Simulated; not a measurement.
## Run report: InSb, single-point calculation

InSb (Cmcm, 4 atoms in the cell), computed with DFT PBE, scalar-relativistic, plane waves, PAW, PAW set soft_1, no spin polarisation.

The structure derives from a Materials Project entry.

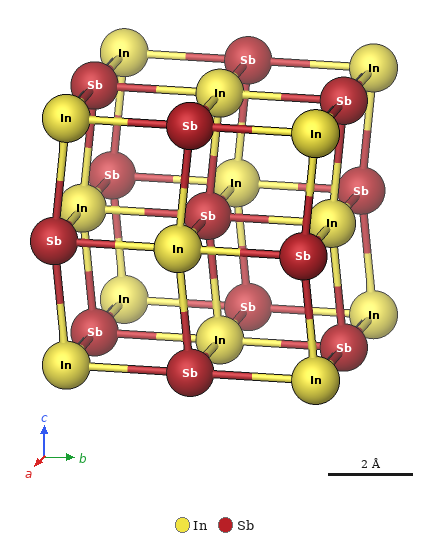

**Figure 1.** The structure (ball-and-stick view of the cell 2 times as large as that of the calculation, set on its symmetry axes, seen slightly off an axis).

## Key numbers

- outcome: converged
- space group (tolerance 0.01 Å): Cmcm (63)
- electrons treated: 56
- free energy: −24164.9079 eV
- Fermi energy: 9.405 eV
- gap on the k-point mesh: none (metallic)
- pressure: −0.12 GPa
- largest force (length of the vector): 0.013 eV/Å
- hardware: 2 threads of Arm Neoverse N1, 98 GiB of memory available, shared host
- wall time: 32 s (CPU time 62 s)
- peak memory: 0.66 GiB

## Input file
```yaml
crystal:
  lattice:
    - [0.0, -3.0751837968, -3.0751837968]
    - [0.0, 3.0751837968, -3.0751837968]
    - [6.1503675936, 0.0, 0.0]
  atoms:
    - { symbol: In, position: [0.4739852948, 0.5260147052, 0.5] }
    - { symbol: In, position: [0.0260147052, 0.9739852948, 0.0] }
    - { symbol: Sb, position: [0.5230359703, 0.4769640297, 0.0] }
    - { symbol: Sb, position: [-0.0230359703, 0.0230359703, 0.5] }
basis:
  ecutwfc: 420
kpoints:
  mp_grid: { grid: [10, 10, 8] }
hamiltonian:
  xc: pbe
  pseudopotentials: { kind: paw, paw: { folder: soft_1 } }
scf:
  occupations: { method: gaussian, width: 0.15 }
output:
  forces: true
  stress: true
  eigenvalues: true
```

Launched with:
```bash
dft run input.yaml --threads 2 --pin off --max-ram 4096MiB --backend cpu --events-out ev --progress --plain --runs-dir out
```

## Log
```
Engine: dft, aarch64-unknown-linux-gnu
Pseudopotentials: kind: paw
Pseudopotential: In, paw, valence charge 13, recommended cutoff 420 eV (normal), [file]
Pseudopotential: Sb, paw, valence charge 15, recommended cutoff 420 eV (normal), [file]
Functional definition: PBE
  parameter kappa = 0.804
  parameter beta = 0.06672455060314922
  exchange = pbe_x(kappa = kappa, mu = beta*pi^2/3)
  correlation = pbe_c(beta = beta)
Crystal: 4 atoms, lattice volume = 116.325 Å³
Basis set: ecut = 420 eV, 2277 PW (Γ), exchange–correlation on 60×60×90 points (8 copies of the dense FFT grid, shifted against one another)
Bands: 34, of which v1, the nominal top of the filled ones, is band 28 counted from 1 (27 counted from 0)
Symmetry: 8 space group operations
Space group: Cmcm (ITA 63), of the structure as read, at distance tolerance 4.9e-5 Å
k-points: 155 of 800
Non-local potential: In, projectors of the file, l = 0: 2, l = 1: 2, l = 2: 2, l = 3: 1
Non-local potential: Sb, projectors of the file, l = 0: 2, l = 1: 2, l = 2: 2, l = 3: 1
PAW form: soft (Blöchl's): semilocal exchange-correlation on the pseudo side does not see the compensation charge
PAW one-centre angular grid: In, 590 points (default); XC on 64 Gauss nodes
PAW one-centre angular grid: Sb, 590 points (default); XC on 64 Gauss nodes
Initial density: superposition of atomic densities (chi_scale 0.1, normalization cell, long waves kept (reshape's long-wave potential 0.00 eV rms))
Initial wavefunctions: pseudopotential atomic-orbital guess
Functional: x = pbe(κ = 0.804, μ = 0.2195149727645171), c = pbe(β = 0.06672455060314922)
SCF iter   1: F=—  HF=-24164.938561 eV  |F-HF|=—  |Δ(HF+E_count)|=         —  Δρ=1.60e-2  dr2=2.26e-1  ethr=3.10e-3  ⟨swp⟩=6.8  Hψ=22336  notcnv=0
preconditioner: auto → Kerker (q_TF=auto, 2.415 Å⁻¹)  [metal: Δε(μ)=0.031 eV  Ē_g=13.124 eV  σ=0.150 eV  W_gap=0.12  n_scr=28 (ndim 8)  ℏωp=20.7 eV  f_vac=0.000  D(μ)=2.78/eV (n_scr^D=20)]
SCF iter   2: F=—  HF=-24164.907382 eV  |F-HF|=—  |Δ(HF+E_count)|=   3.12e-2  Δρ=9.83e-3  dr2=8.27e-2  ethr=4.04e-4  ⟨swp⟩=1.2  Hψ=6979  notcnv=0  defer=8
SCF iter   3: F=—  HF=-24164.906532 eV  |F-HF|=—  |Δ(HF+E_count)|=   8.50e-4  Δρ=1.69e-3  dr2=2.49e-3  ethr=1.48e-4  ⟨swp⟩=2.9  Hψ=9522  notcnv=0  defer=8
SCF iter   4: F=—  HF=-24164.907759 eV  |F-HF|=—  |Δ(HF+E_count)|=   1.23e-3  Δρ=4.62e-4  dr2=2.98e-4  ethr=4.44e-6  ⟨swp⟩=2.9  Hψ=8414  notcnv=0  defer=8
SCF iter   5: F=—  HF=-24164.907867 eV  |F-HF|=—  |Δ(HF+E_count)|=   1.08e-4  Δρ=1.54e-4  dr2=4.10e-5  ethr=5.33e-7  ⟨swp⟩=2.0  Hψ=7902  notcnv=0  defer=8
SCF iter   6: F=—  HF=-24164.907887 eV  |F-HF|=—  |Δ(HF+E_count)|=   1.98e-5  Δρ=5.14e-5  dr2=5.37e-6  ethr=7.31e-8  ⟨swp⟩=2.0  Hψ=7941  notcnv=0  defer=31
SCF iter   7: F=—  HF=-24164.907891 eV  |F-HF|=—  |Δ(HF+E_count)|=   4.00e-6  Δρ=1.10e-5  dr2=2.75e-7  ethr=9.58e-9  ⟨swp⟩=2.0  Hψ=6369  notcnv=0  defer=32
SCF iter   8: F=-24164.907891 eV  HF=-24164.907891 eV  |F-HF|=4.18e-10  |Δ(HF+E_count)|=   6.56e-8  Δρ=1.81e-6  dr2=4.52e-9  ethr=1.79e-10  ⟨swp⟩=9.6  Hψ=24599  notcnv=0
SCF 1 converged in 8 iterations: F = -24164.907891 eV  dr2 = 4.52e-9
  greatest PAW one-centre occupation: 0.995 electrons in one spin orbital (limit 2), on the Sb atom at site 3 (counted from 0), in its partial waves of l = 2
SCF converged after 8 iterations
Free energy (F): -24164.907891 eV
Harris-Foulkes:  -24164.907891 eV  (|F-HF|=4.18e-10)
Internal energy: -24164.875777 eV  (E = F + TS)
E sigma→0 (E₀):  -24164.891834 eV
Entropy (-TS):   -0.032115 eV (-8.029 meV/atom)
Fermi energy:    9.405374 eV
--- Per-component energies (eV) ---
  E_band       = -403.753571
  E_kinetic    = 758.765659
  E_local      = -5315.099897  (includes V_loc(G=0)·N_el)
  E_nonlocal   = 1433.424166
  E_hartree    = 2172.377300
  E_xc         = -482.744876
  E_vxc        = -359.128951  (∫ρ·V_xc dr)
  E_paw        = -17504.517507  (= ΣΔE_a)
  E_vpaw       = -1266.466572  (= ΣTr[D̂ρ^β])
  E_aug_tail   = 0.000541  (compensation charges beyond the density's cutoff)
  E_ewald      = -5227.081163
  E_smearing   = -0.032115  (= −TS)
  E_closure    = 0.000000  (closes the sum)
  Σ components = -24164.907891   (vs F -24164.907891, Δ=0.00e0)
--- Forces (eV/Å), atoms counted from 1 ---
  atom   1  In     0.00000000    -0.01269514     0.00000000
  atom   2  In     0.00000000     0.01269514     0.00000000
  atom   3  Sb     0.00000000     0.00300836     0.00000000
  atom   4  Sb     0.00000000    -0.00300836     0.00000000
  max |Σ_I F_I| component: 2.17e-18 eV/Å
--- Stress (GPa, compression-positive) ---
       -0.369042       0.000000       0.000000
        0.000000       0.161079       0.000000
        0.000000       0.000000      -0.166271
  P = ⅓ Tr σ = -0.1247 GPa (-1.247 kbar)
--- Band table (eV; the first three rows and the last of 155) ---
  k-point 0: bands = ["-19.2489", "-19.2472", "-19.2435", "-19.2413", "-19.2380", "-19.2355", "-19.2346", "-19.2339", "-19.2318", "-19.2297", "-5.1268", "-5.0036", "-5.0017", "-4.9971", "-4.9865", "-4.9841", "-4.9794", "-4.9764", "-4.9386", "-4.9376", "-1.4838", "0.9394", "5.0552", "6.0876", "7.2535", "7.3570", "8.8875", "9.2925", "9.3531", "9.4404", "12.7261", "15.3491", "15.3951", "15.4265"]
  k-point 1: bands = ["-19.2487", "-19.2471", "-19.2434", "-19.2415", "-19.2377", "-19.2355", "-19.2343", "-19.2340", "-19.2321", "-19.2299", "-5.1212", "-5.0065", "-5.0020", "-4.9967", "-4.9882", "-4.9813", "-4.9802", "-4.9750", "-4.9401", "-4.9393", "-1.4286", "0.7631", "5.1495", "6.3581", "7.3057", "7.4136", "8.1649", "9.1908", "9.2370", "10.2907", "12.7672", "14.5326", "15.1397", "15.2793"]
  k-point 2: bands = ["-19.2483", "-19.2471", "-19.2432", "-19.2418", "-19.2369", "-19.2354", "-19.2342", "-19.2337", "-19.2327", "-19.2303", "-5.1054", "-5.0172", "-5.0006", "-4.9953", "-4.9905", "-4.9825", "-4.9758", "-4.9709", "-4.9443", "-4.9440", "-1.2628", "0.3425", "5.3692", "7.1238", "7.2721", "7.5599", "7.5793", "8.9205", "8.9348", "11.3353", "12.9003", "13.1644", "14.5198", "15.3409"]
  k-point 154: bands = ["-19.2464", "-19.2464", "-19.2433", "-19.2433", "-19.2356", "-19.2356", "-19.2329", "-19.2329", "-19.2286", "-19.2286", "-5.0962", "-5.0962", "-5.0120", "-5.0120", "-4.9701", "-4.9701", "-4.9687", "-4.9687", "-4.9374", "-4.9374", "1.0567", "1.0567", "4.5269", "4.5269", "5.9062", "5.9062", "5.9491", "5.9491", "11.2706", "11.2706", "12.7390", "12.7390", "15.6499", "15.6499"]
```

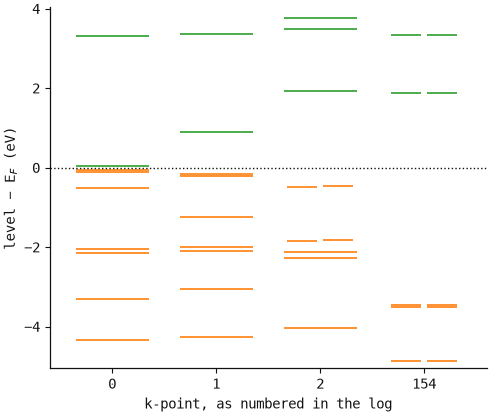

**Figure 2.** Kohn–Sham levels near the Fermi level (dotted) at the few k-points that the log prints; levels within 0.02 eV of each other stand side by side. The system is metallic on the full mesh.
